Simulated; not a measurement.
The system is InAs (F-43m), space group F-43m.

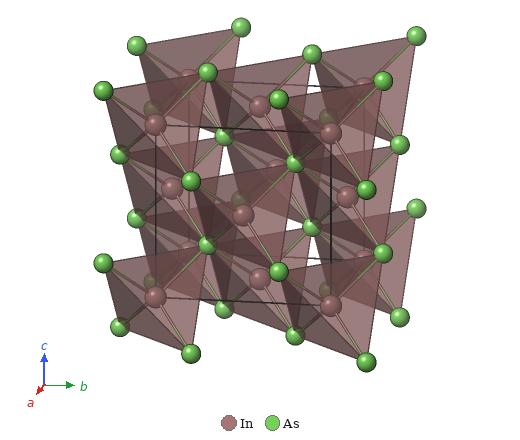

The structure (indium brown, arsenic green). Some periodic images of atoms are drawn too.

The structure is cubic, space group F-43m (No. 216). Conventional cell: a = 6.087 Å, b = 6.087 Å, c = 6.087 Å, α = 90.00°, β = 90.00°, γ = 90.00°. In has 4 As at 2.64 Å nearest. Nearest to As lie 4 In at 2.64 Å. Farther neighbours are not listed.

```xyz
2
Lattice="0.0000 3.0433 3.0433 3.0433 0.0000 3.0433 3.0433 3.0433 0.0000" Properties=species:S:1:pos:R:3 pbc="T T T"
In    0.0000    0.0000    0.0000
As    1.5217    1.5217    1.5217
```

Method: DFT PBEsol, scalar-relativistic, plane waves, PAW. Run with cutoff 420 eV, 12×12×12 k-mesh, Methfessel-Paxton occupations, smearing width 0.2 eV. Where the functional closes the gap at Γ, the partly filled states at that one point of a Γ-centred mesh soften the zone-centre modes by up to a few per cent. With no gap, or one that is small against the smearing, the frequencies hang on the k mesh and the smearing, most of all near Kohn anomalies. A semilocal functional can close a gap that the real compound would have, so the metallic treatment may be an artefact of the level.

Patterns of degenerate modes are one choice out of their space.

The database entry behind the starting cell differs from later determinations by our own check (about 0.4 % short), so it need not match the best structure at ambient conditions.

**Question.** Predict the vibrational modes at Γ.

2 atoms give 6 modes, of which three are translations at zero and 3 are optical. In the optical mode the centre of mass rests, so As takes the share M(In)/(M(As) + M(In)) = 61 % of the kinetic energy. The highest mode in this list at Γ, 208.0 cm⁻¹, has its largest share on As (61 % of the kinetic energy).

The modes at Γ (shares of kinetic energy by element, %):

| mode | frequency (cm⁻¹) | symmetry | In % | As % |
| --- | --- | --- | --- | --- |
| 1 | 0.0 | acoustic | 61 | 39 |
| 2 | 0.0 | acoustic | 61 | 39 |
| 3 | 0.0 | acoustic | 61 | 39 |
| 4 | 208.0 | T2 | 39 | 61 |
| 5 | 208.0 | T2 | 39 | 61 |
| 6 | 208.0 | T2 | 39 | 61 |

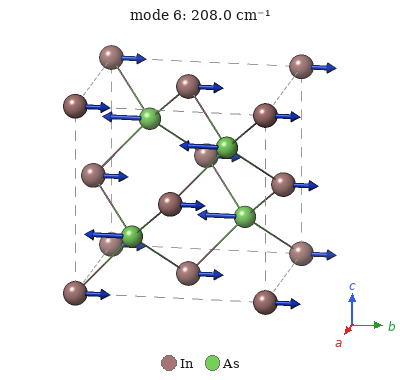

Displacement patterns of mode 6 at Γ; arrows are exaggerated. Bonds to atoms that aren't drawn are left out.

Measured cost: 14 s on 8 threads of Arm Neoverse N1, shared host (DFPT phonons, PBEsol, InAs, 2 atoms, k-mesh 12×12×12, cutoff 420 eV).

[Logs are printed without paths, hosts, clocks, repeated set-up lines and the standing remarks that a program may print on its own settings, such as how far it seeks lower states.]

[Hosts, paths, dates, database ids (printed as entryN), source tags and the programs' standing remarks are cut or masked in the printed files.]
